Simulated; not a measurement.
The calculation's input:

```
crystal:
  lattice:
    - [2.54160215, 0.0, 0.0]
    - [0.0, 2.54160215, 0.0]
    - [0.0, 0.0, 3.87015134]
  atoms:
    - { symbol: Zn, position: [0.5, 0.5, 0.5] }
    - { symbol: Fe, position: [0.0, 0.0, 0.0] }
kpoints:
  mp_grid: { grid: [11, 11, 8] }
scf:
  occupations: { method: fermi_dirac, width: 0.08 }
  lower_state_search: "off"
hamiltonian:
  xc: r2scan
  pseudopotentials: { kind: paw }
output:
  forces: true
  stress: true
  eigenvalues: true
  populations: true
  dos: { projected: true, de: 0.1, e_range: [-8, 5] }
  write_density: true
  write_potential: true
  elf: true
  volumetric_format: npy
```

Command:

```sh
dft run input.yaml --threads 1 --pin off --max-ram 3072MiB --backend cpu --events-out ev --progress --plain --runs-dir out
```

Below, planes, directions and counts refer to the conventional cell (a = 2.54 Å, b = 2.54 Å, c = 3.87 Å, α = 90.00°, β = 90.00°, γ = 90.00°).

Space group P4/mmm; a structure from a database of computed crystals, not necessarily the ambient phase; computed pressure about −11 GPa in this cell; computed without spin polarisation.

These are results of DFT, r2SCAN, PAW with the program's default frozen-core files, scalar-relativistic, not measurements.

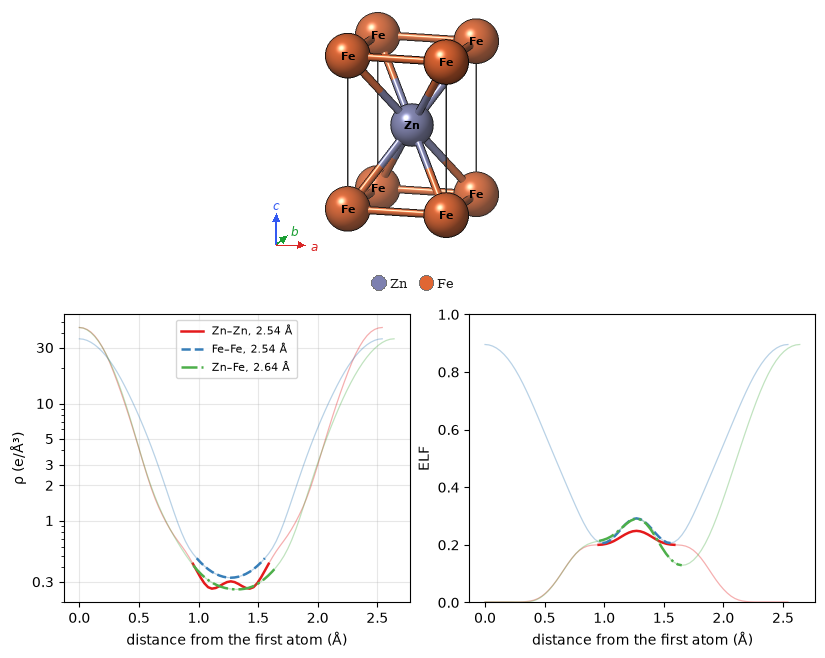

ZnFe. Valence pseudo-density and ELF along straight lines between neighbouring atoms. Thin, pale parts lie inside the atomic spheres. The structure is drawn too.

In a PAW calculation such maps are meaningful between the atoms, not at the nuclei.

What can be read from the curves?

Answer. Zn–Zn (2.54 Å): the density is about 0.3 e/Å³ at the midpoint, with its minimum of 0.26 e/Å³ about 1.1 Å from Zn; the ELF is about 0.25 at the midpoint; no shared electron pair shows on this line.
Fe–Fe (2.54 Å): ρ is about 0.33 e/Å³ halfway; the ELF is about 0.30 at the midpoint; no shared electron pair shows on this line.
Zn–Fe (2.64 Å): ρ is about 0.26 e/Å³ halfway; the ELF is about 0.30 at the midpoint (no shared electron pair shows on this line).

The run behind this (2 atoms in its input) took 9.3 s of wall time on one thread of Arm Neoverse V2, with a peak memory of 0.39 GiB. The host was shared, and the program was a development build.
